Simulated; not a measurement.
## Geometry relaxation, with input and output: C12H10N2Ti (charge −1)

C12H10N2Ti (TiCp2(CN)2), charge −1, multiplicity 2, computed with UKS PBE-D4/def2-SVP.

The geometry: PBE-D4/def2-SVP start. Figures and captions count atoms from 1; the log counts them from 0 in places.

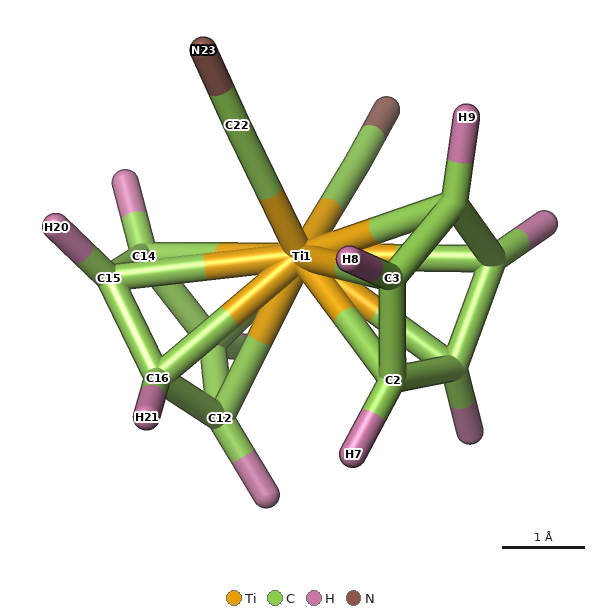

The starting structure (stick view, seen at a tilt; atoms are numbered from 1 in the order of the input). Sticks mark near contacts. Bond lengths as drawn: C–C 1.42 to 1.43 Å, C–H 1.09 to 1.10 Å, C–N 1.18 Å and C–Ti 2.10 to 2.39 Å.

**Input**
```yaml
crystal:
  periodic: [false, false, false]
  atoms:
    - {symbol: Ti, position_ang: [0.305501, 0.034358, -0.000036]}
    - {symbol: C, position_ang: [-1.529523, 0.281117, 1.460977]}
    - {symbol: C, position_ang: [-0.523980, 1.174164, 1.917024]}
    - {symbol: C, position_ang: [0.599226, 0.397395, 2.337523]}
    - {symbol: C, position_ang: [0.281040, -0.976430, 2.152704]}
    - {symbol: C, position_ang: [-1.026066, -1.052772, 1.585848]}
    - {symbol: H, position_ang: [-2.517834, 0.564234, 1.080469]}
    - {symbol: H, position_ang: [-0.576719, 2.269426, 1.914370]}
    - {symbol: H, position_ang: [1.552796, 0.795832, 2.702681]}
    - {symbol: H, position_ang: [0.933032, -1.824624, 2.385513]}
    - {symbol: H, position_ang: [-1.557389, -1.975109, 1.321927]}
    - {symbol: C, position_ang: [-1.412809, -0.647868, -1.460668]}
    - {symbol: C, position_ang: [-0.218792, -1.256241, -1.930520]}
    - {symbol: C, position_ang: [0.672675, -0.219075, -2.342970]}
    - {symbol: C, position_ang: [0.021875, 1.029772, -2.142377]}
    - {symbol: C, position_ang: [-1.259739, 0.771221, -1.572810]}
    - {symbol: H, position_ang: [-2.297245, -1.173206, -1.081733]}
    - {symbol: H, position_ang: [0.003286, -2.329872, -1.941834]}
    - {symbol: H, position_ang: [1.694983, -0.361981, -2.711834]}
    - {symbol: H, position_ang: [0.441155, 2.016277, -2.365663]}
    - {symbol: H, position_ang: [-2.004348, 1.528509, -1.299732]}
    - {symbol: C, position_ang: [1.530393, 1.735193, -0.001538]}
    - {symbol: N, position_ang: [2.231574, 2.685335, 0.023004]}
    - {symbol: C, position_ang: [1.879403, -1.349532, -0.001016]}
    - {symbol: N, position_ang: [2.777486, -2.116111, -0.029290]}
basis:
  gaussian: {orbitals: def2-SVP}
total_charge: -1
magnetization: {spin_polarized: true, initial_magnetization: 1}
hamiltonian: {xc: pbe, dispersion: d4}
scf: {lower_state_search: "off"}
output: {orbitals: {seedname: orbitals}}
relax: {f_tol: 0.03, max_steps: 70}
```

Command:
```bash
dft run in.yaml --threads 2 --pin off --events-out ev --progress --plain --max-ram 32768MiB --backend cuda --devices 0, --max-vram 18GiB
```

**Log**
```
Functional definition: PBE
  name "PBE"
  cite "Perdew, Burke & Ernzerhof, Phys. Rev. Lett. 77, 3865 (1996) doi:10.1103/PhysRevLett.77.3865"
  parent pbe
  parameter kappa = 0.804
  parameter beta = 0.06672455060314922
  exchange = pbe_x(kappa = kappa, mu = beta*pi^2/3)
  correlation = pbe_c(beta = beta)
these checks for a lower state are left out or cut short: stability, starts, cluster_reference, orbital_swaps, neighbouring_geometries, increment
3200 factors; their error is unknown
mean field evaluation 1: about -38642.8846 eV, gradient 6.5e1 eV
mean field evaluation 2: about -38156.0010 eV, gradient 3.5e2 eV
mean field evaluation 4: about -38611.9283 eV, gradient 1.3e2 eV
mean field evaluation 8: about -38665.1370 eV, gradient 3.6e-1 eV
mean field -38665.13755468 eV, -1420.9175969630 hartree, gradient 1.6e-6 eV, S^2 0.754389; 0 other end points of the search recorded, 0 dependent functions left out
the calculation of the forces begins
reference -38665.13766429 eV, -1420.9176009911 hartree; 60, 59 occupied and 217, 218 virtual orbitals, 3200 factors
relax step   1: F+E_penalty+E_count = -38666.14312115 eV  Δ(F+E_penalty+E_count) = +0.000e0 eV  max|allowed force component| = 5.624e-1 eV/Å  Δτ_max = 0.0000 Å  (40 SCF iters, accepted)
these checks for a lower state are left out or cut short: stability, starts, cluster_reference, orbital_swaps, neighbouring_geometries, increment
3200 factors; their error is unknown
mean field evaluation 16: about -38665.2393 eV, gradient 6.1e-3 eV
mean field -38665.23932225 eV, -1420.9213368521 hartree, gradient 2.6e-6 eV, S^2 0.754552; 0 other end points of the search recorded, 0 dependent functions left out
[... from here on the field's lines of each further geometry are left out, up to the last ...]
relax step   2: F+E_penalty+E_count = -38666.23077477 eV  Δ(F+E_penalty+E_count) = -8.765e-2 eV  max|allowed force component| = 1.838e-1 eV/Å  Δτ_max = 0.1007 Å  (30 SCF iters, accepted)
relax step   3: F+E_penalty+E_count = -38666.23795110 eV  Δ(F+E_penalty+E_count) = -7.176e-3 eV  max|allowed force component| = 6.543e-2 eV/Å  Δτ_max = 0.0306 Å  (26 SCF iters, accepted)
relax step   4: F+E_penalty+E_count = -38666.23993619 eV  Δ(F+E_penalty+E_count) = -1.985e-3 eV  max|allowed force component| = 1.885e-2 eV/Å  Δτ_max = 0.0261 Å  (24 SCF iters, accepted)
relax step   5: F+E_penalty+E_count = -38666.24235361 eV  Δ(F+E_penalty+E_count) = -2.417e-3 eV  max|allowed force component| = 5.366e-2 eV/Å  Δτ_max = 0.0565 Å  (24 SCF iters, accepted)
relax step   6: F+E_penalty+E_count = -38666.24453475 eV  Δ(F+E_penalty+E_count) = -2.181e-3 eV  max|allowed force component| = 8.086e-2 eV/Å  Δτ_max = 0.0850 Å  (24 SCF iters, accepted)
relax step   7: F+E_penalty+E_count = -38666.24590064 eV  Δ(F+E_penalty+E_count) = -1.366e-3 eV  max|allowed force component| = 5.878e-2 eV/Å  Δτ_max = 0.0282 Å  (23 SCF iters, accepted)
relax step   8: F+E_penalty+E_count = -38666.24700873 eV  Δ(F+E_penalty+E_count) = -1.108e-3 eV  max|allowed force component| = 6.389e-2 eV/Å  Δτ_max = 0.0619 Å  (24 SCF iters, accepted)
the calculation of the forces begins
reference -38665.25788266 eV, -1420.9220189345 hartree; 60, 59 occupied and 217, 218 virtual orbitals, 3200 factors
relax step   9: F+E_penalty+E_count = -38666.24777828 eV  Δ(F+E_penalty+E_count) = -7.696e-4 eV  max|allowed force component| = 3.036e-2 eV/Å  Δτ_max = 0.0204 Å  (25 SCF iters, accepted)
these checks for a lower state are left out or cut short: stability, starts, cluster_reference, orbital_swaps, neighbouring_geometries, increment
3200 factors; their error is unknown
mean field -38665.25778448 eV, -1420.9220153267 hartree, gradient 1.8e-6 eV, S^2 0.754349; 0 other end points of the search recorded, 0 dependent functions left out
the calculation of the forces begins
reference -38665.25789279 eV, -1420.9220193068 hartree; 60, 59 occupied and 217, 218 virtual orbitals, 3200 factors
relax step  10: F+E_penalty+E_count = -38666.24797612 eV  Δ(F+E_penalty+E_count) = -1.978e-4 eV  max|allowed force component| = 1.407e-2 eV/Å  Δτ_max = 0.0120 Å  (26 SCF iters, accepted)
```

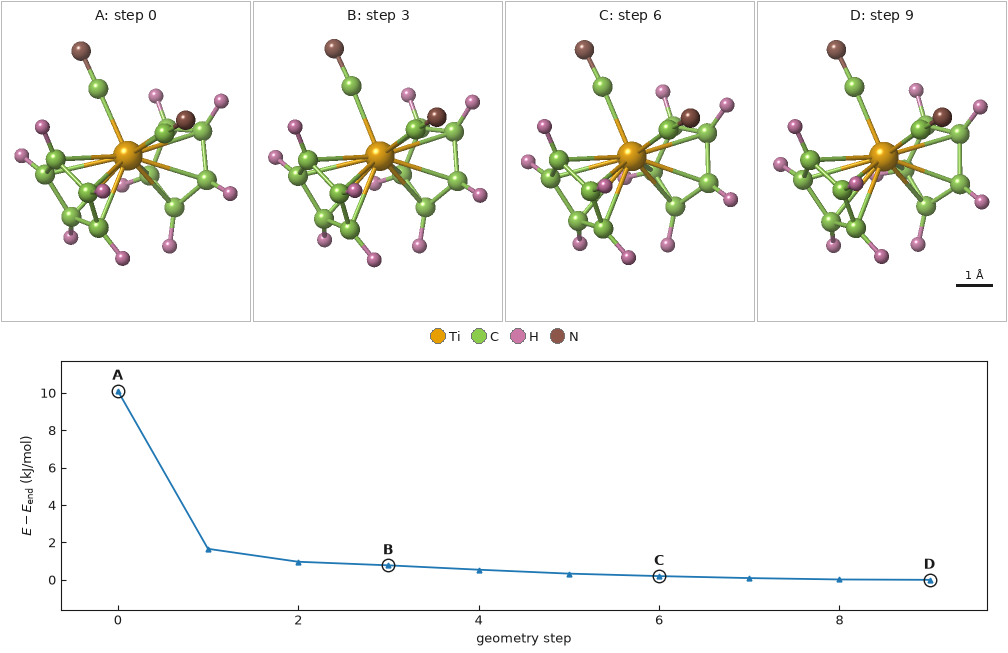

Frames of the relaxation (ball-and-stick view, seen at a tilt) above the curves, on which the letters mark them (the first geometry is step 0 here and step 1 in the log).

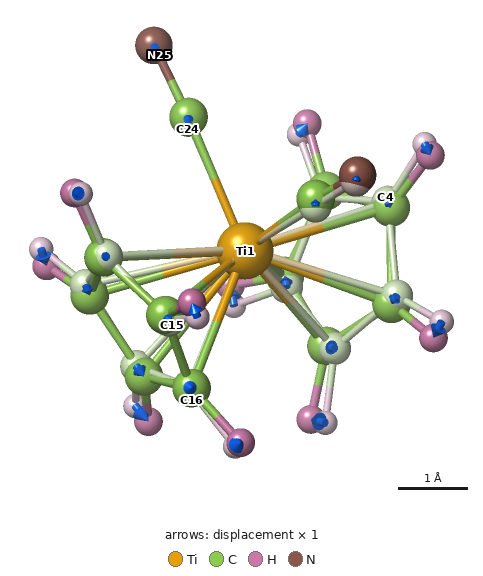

Start (faint) and end (solid) with the displacements as blue arrows, at true length (ball-and-stick view, seen at a tilt). The two geometries are laid on each other by the best rigid fit. The largest moves after the best rigid fit, 0.35 Å, are those of H7 and H17. Largest moves by element: H 0.35 Å, C 0.22 Å, N 0.09 Å, Ti 0.03 Å. Among the contacts that change: Ti1–C16 2.338 → 2.391 Å, Ti1–C22 2.096 → 2.144 Å, Ti1–C15 2.379 → 2.423 Å, Ti1–C13 2.381 → 2.358 Å. Among the angles that change: Ti1–C22–N23 178.6° → 176.0°, Ti1–C24–N25 178.4° → 176.0°. Over 9 geometry steps the energy falls by 10.1 kJ/mol. The largest force component goes from 0.56 to 0.014 eV/Å. (Atoms are counted from 1 in the order of the input.)

```
Total energy: -38666.24808443 eV, -1420.9584081784 hartree
Atom 0 at     0.275856     0.030594     0.000019 Å, force     0.006662     0.000692    -0.010269 eV/Å
Atom 1 at    -1.563928     0.067210     1.471784 Å, force     0.004308    -0.007713    -0.004137 eV/Å
Atom 2 at    -0.665860     1.096339     1.880063 Å, force     0.001923    -0.002630     0.005554 eV/Å
Atom 3 at     0.533645     0.462075     2.340905 Å, force    -0.004817    -0.006482    -0.003074 eV/Å
Atom 4 at     0.369417    -0.944042     2.217462 Å, force    -0.005751     0.007326    -0.005162 eV/Å
Atom 5 at    -0.918024    -1.196461     1.664305 Å, force     0.003430     0.009978     0.001262 eV/Å
Atom 6 at    -2.574137     0.221439     1.073975 Å, force     0.003547    -0.001356     0.001582 eV/Å
Atom 7 at    -0.840965     2.177513     1.832414 Å, force    -0.000256    -0.006070     0.000472 eV/Å
Atom 8 at     1.441620     0.976367     2.673237 Å, force    -0.004174    -0.002537    -0.001617 eV/Å
Atom 9 at     1.129682    -1.699312     2.442189 Å, force    -0.001767     0.003016    -0.001702 eV/Å
Atom 10 at    -1.329135    -2.182586     1.413996 Å, force     0.002010     0.004044     0.001851 eV/Å
Atom 11 at    -1.501949    -0.450097    -1.475644 Å, force     0.003058     0.008115     0.005855 eV/Å
Atom 12 at    -0.374702    -1.215476    -1.893045 Å, force    -0.001331     0.003076    -0.005855 eV/Å
Atom 13 at     0.627753    -0.294772    -2.341871 Å, force    -0.007570     0.006825     0.000751 eV/Å
Atom 14 at     0.114543     1.023965    -2.204119 Å, force    -0.003109    -0.010287     0.001847 eV/Å
Atom 15 at    -1.194547     0.937528    -1.652804 Å, force     0.005079    -0.008624     0.001297 eV/Å
Atom 16 at    -2.440281    -0.857748    -1.080627 Å, force     0.003055     0.002311    -0.001632 eV/Å
Atom 17 at    -0.272330    -2.306332    -1.857503 Å, force    -0.001649     0.006123    -0.000393 eV/Å
Atom 18 at     1.636388    -0.560363    -2.675928 Å, force    -0.005783     0.001643     0.001656 eV/Å
Atom 19 at     0.660629     1.948595    -2.418262 Å, force    -0.002011    -0.004526     0.000685 eV/Å
Atom 20 at    -1.840782     1.785269    -1.392110 Å, force     0.003042    -0.003307    -0.002021 eV/Å
Atom 21 at     1.624018     1.697141     0.030419 Å, force     0.001199    -0.004811     0.000011 eV/Å
Atom 22 at     2.304244     2.665664     0.062834 Å, force    -0.000308     0.003952    -0.000155 eV/Å
Atom 23 at     1.960468    -1.294502    -0.036651 Å, force    -0.000294     0.006288     0.014068 eV/Å
Atom 24 at     2.838358    -2.087994    -0.075019 Å, force     0.001505    -0.005044    -0.000874 eV/Å
Dipole moment:    -1.738464    -0.194512     0.004534 e Å
Checks for a lower state left out: stability, starts, cluster_reference, orbital_swaps, neighbouring_geometries, increment
```

**Trajectory as extended XYZ (Å, eV, eV/Å), 4 of the 10 frames kept, from step=1 to step=10**
```
25
Properties=species:S:1:pos:R:3:forces:R:3 step=1 energy=-38666.14312
Ti    0.3055    0.0344    0.0000   -0.5624  -0.0501  -0.0034
C    -1.5295    0.2811    1.4610   -0.0007  -0.1351   0.0975
C    -0.5240    1.1742    1.9170   -0.1032   0.2069  -0.0787
C     0.5992    0.3974    2.3375    0.1241  -0.1300   0.1037
C     0.2810   -0.9764    2.1527   -0.2116  -0.0511   0.1411
C    -1.0261   -1.0528    1.5858   -0.0143  -0.1143   0.3537
H    -2.5178    0.5642    1.0805    0.0051   0.0001  -0.0554
H    -0.5767    2.2694    1.9144    0.0113  -0.0184  -0.0143
H     1.5528    0.7958    2.7027   -0.0145  -0.0159  -0.0488
H     0.9330   -1.8246    2.3855    0.0061   0.0140  -0.0666
H    -1.5574   -1.9751    1.3219    0.0206  -0.0096  -0.0277
C    -1.4128   -0.6479   -1.4607   -0.0464   0.1289  -0.1239
C    -0.2188   -1.2562   -1.9305   -0.0708  -0.2220   0.0814
C     0.6727   -0.2191   -2.3430    0.1072   0.1441  -0.0934
C     0.0219    1.0298   -2.1424   -0.2187   0.0196  -0.1221
C    -1.2597    0.7712   -1.5728   -0.0524   0.0883  -0.3589
H    -2.2972   -1.1732   -1.0817    0.0064   0.0005   0.0561
H     0.0033   -2.3299   -1.9418    0.0061   0.0197   0.0183
H     1.6950   -0.3620   -2.7118   -0.0191   0.0097   0.0484
H     0.4412    2.0163   -2.3657    0.0089  -0.0121   0.0654
H    -2.0043    1.5285   -1.2997    0.0169   0.0144   0.0318
C     1.5304    1.7352   -0.0015    0.3125  -0.1807   0.0178
N     2.2316    2.6853    0.0230    0.1655   0.4272  -0.0035
C     1.8794   -1.3495   -0.0010    0.2675   0.2462  -0.0220
N     2.7775   -2.1161   -0.0293    0.2559  -0.3804   0.0035
25
Properties=species:S:1:pos:R:3:forces:R:3 step=4 energy=-38666.23994
Ti    0.2917    0.0333   -0.0005   -0.0094  -0.0019  -0.0012
C    -1.5513    0.2176    1.4739   -0.0012  -0.0100   0.0011
C    -0.5574    1.1471    1.8947   -0.0062  -0.0087   0.0104
C     0.5789    0.3921    2.3354   -0.0068   0.0055  -0.0063
C     0.2763   -0.9914    2.1920    0.0081   0.0147   0.0127
C    -1.0319   -1.1051    1.6477    0.0181   0.0026  -0.0130
H    -2.5396    0.4727    1.0713    0.0072  -0.0035   0.0023
H    -0.6257    2.2405    1.8624   -0.0005  -0.0057  -0.0012
H     1.5352    0.8104    2.6669   -0.0010  -0.0018  -0.0020
H     0.9599   -1.8212    2.4001   -0.0021   0.0069   0.0042
H    -1.5402   -2.0424    1.3880    0.0015   0.0044  -0.0050
C    -1.4540   -0.5923   -1.4790   -0.0013   0.0093   0.0017
C    -0.2600   -1.2380   -1.9086   -0.0095   0.0054  -0.0113
C     0.6514   -0.2178   -2.3371   -0.0040  -0.0052   0.0066
C     0.0119    1.0448   -2.1786    0.0100  -0.0125  -0.0142
C    -1.2826    0.8203   -1.6369    0.0189   0.0027   0.0118
H    -2.3456   -1.0913   -1.0790    0.0056   0.0053  -0.0017
H    -0.0524   -2.3140   -1.8880   -0.0018   0.0056   0.0004
H     1.6821   -0.3796   -2.6705   -0.0013   0.0015   0.0024
H     0.4659    2.0217   -2.3761   -0.0004  -0.0073  -0.0041
H    -2.0092    1.5971   -1.3671    0.0022  -0.0038   0.0049
C     1.6401    1.7005   -0.0040    0.0005   0.0036   0.0063
N     2.3204    2.6698    0.0081   -0.0124  -0.0122   0.0002
C     1.9781   -1.2912    0.0004    0.0024  -0.0047  -0.0043
N     2.8581   -2.0836   -0.0153   -0.0165   0.0102  -0.0006
25
Properties=species:S:1:pos:R:3:forces:R:3 step=7 energy=-38666.24590
Ti    0.2834    0.0316   -0.0008    0.0037   0.0004   0.0052
C    -1.5590    0.1198    1.4703    0.0417  -0.0048   0.0117
C    -0.6263    1.1175    1.8823    0.0048  -0.0579   0.0099
C     0.5539    0.4404    2.3373   -0.0432  -0.0458  -0.0111
C     0.3410   -0.9613    2.2089    0.0118   0.0588   0.0077
C    -0.9550   -1.1663    1.6583   -0.0198   0.0232  -0.0190
H    -2.5631    0.3073    1.0684    0.0299  -0.0021   0.0128
H    -0.7639    2.2047    1.8384    0.0000  -0.0265  -0.0003
H     1.4809    0.9211    2.6696   -0.0256  -0.0056  -0.0089
H     1.0769   -1.7430    2.4291   -0.0258   0.0252  -0.0076
H    -1.4013   -2.1367    1.4017    0.0217   0.0306   0.0138
C    -1.4852   -0.5002   -1.4755    0.0353   0.0143  -0.0080
C    -0.3326   -1.2258   -1.8973   -0.0080   0.0552  -0.0106
C     0.6400   -0.2683   -2.3398   -0.0523   0.0342   0.0121
C     0.0808    1.0338   -2.1959    0.0271  -0.0553  -0.0082
C    -1.2244    0.8986   -1.6471   -0.0135  -0.0241   0.0172
H    -2.4087   -0.9390   -1.0760    0.0283   0.0096  -0.0127
H    -0.1921   -2.3129   -1.8659   -0.0065   0.0235   0.0002
H     1.6582   -0.4963   -2.6743   -0.0229  -0.0015   0.0086
H     0.5961    1.9780   -2.4052   -0.0169  -0.0286   0.0071
H    -1.9005    1.7219   -1.3795    0.0274  -0.0232  -0.0137
C     1.6251    1.7033    0.0232   -0.0050   0.0125  -0.0180
N     2.2881    2.6841    0.0499    0.0065  -0.0123   0.0033
C     1.9621   -1.3013   -0.0249    0.0009  -0.0165   0.0110
N     2.8256   -2.1111   -0.0553    0.0005   0.0168  -0.0023
25
Properties=species:S:1:pos:R:3:forces:R:3 step=10 energy=-38666.24798
Ti    0.2759    0.0306    0.0000    0.0067   0.0007  -0.0103
C    -1.5639    0.0672    1.4718    0.0043  -0.0077  -0.0041
C    -0.6659    1.0963    1.8801    0.0019  -0.0026   0.0056
C     0.5336    0.4621    2.3409   -0.0048  -0.0065  -0.0031
C     0.3694   -0.9440    2.2175   -0.0058   0.0073  -0.0052
C    -0.9180   -1.1965    1.6643    0.0034   0.0100   0.0013
H    -2.5741    0.2214    1.0740    0.0035  -0.0014   0.0016
H    -0.8410    2.1775    1.8324   -0.0003  -0.0061   0.0005
H     1.4416    0.9764    2.6732   -0.0042  -0.0025  -0.0016
H     1.1297   -1.6993    2.4422   -0.0018   0.0030  -0.0017
H    -1.3291   -2.1826    1.4140    0.0020   0.0040   0.0019
C    -1.5019   -0.4501   -1.4756    0.0031   0.0081   0.0059
C    -0.3747   -1.2155   -1.8930   -0.0013   0.0031  -0.0059
C     0.6278   -0.2948   -2.3419   -0.0076   0.0068   0.0008
C     0.1145    1.0240   -2.2041   -0.0031  -0.0103   0.0018
C    -1.1945    0.9375   -1.6528    0.0051  -0.0086   0.0013
H    -2.4403   -0.8577   -1.0806    0.0031   0.0023  -0.0016
H    -0.2723   -2.3063   -1.8575   -0.0016   0.0061  -0.0004
H     1.6364   -0.5604   -2.6759   -0.0058   0.0016   0.0017
H     0.6606    1.9486   -2.4183   -0.0020  -0.0045   0.0007
H    -1.8408    1.7853   -1.3921    0.0030  -0.0033  -0.0020
C     1.6240    1.6971    0.0304    0.0012  -0.0048   0.0000
N     2.3042    2.6657    0.0628   -0.0003   0.0040  -0.0002
C     1.9605   -1.2945   -0.0367   -0.0003   0.0063   0.0141
N     2.8384   -2.0880   -0.0750    0.0015  -0.0050  -0.0009
```

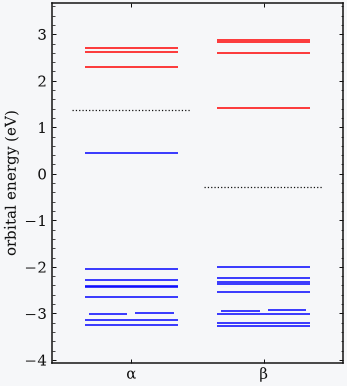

Orbital energies near the frontier for α and β spins; the dotted line parts filled from empty levels, and levels within 0.02 eV of each other stand side by side. α: highest filled 0.44 eV, lowest empty 2.29 eV, 1.85 eV apart; β: highest filled −2.00 eV, lowest empty 1.41 eV, 3.41 eV apart.

**Key numbers**

```json
{"quantity": "outcome", "value": "converged"}
{"quantity": "total energy", "value": "−38666.2481 eV"}
{"quantity": "mean-field energy", "value": "−38665.2579 eV"}
{"quantity": "dispersion energy", "value": "−0.9902 eV"}
{"quantity": "⟨S²⟩", "value": "0.754"}
{"quantity": "HOMO (either spin)", "value": "0.44 eV"}
{"quantity": "LUMO (either spin)", "value": "1.41 eV"}
{"quantity": "largest force (length of the vector) at the end", "value": "0.015 eV/Å"}
{"quantity": "hardware", "value": "2 CPU threads and a GPU, shared host"}
{"quantity": "wall time", "value": "43 s (CPU time 43 s)"}
{"quantity": "peak memory", "value": "0.96 GiB"}
```

**Remarks**

The highest filled orbital lies above zero: either the extra electron isn't bound at this level, or the self-interaction error of the functional lifts the level.

Hardware used: one NVIDIA H100 GPU, with 2 threads of AMD EPYC 7R13. The machine and GPU were shared with other jobs. The program was a development build.
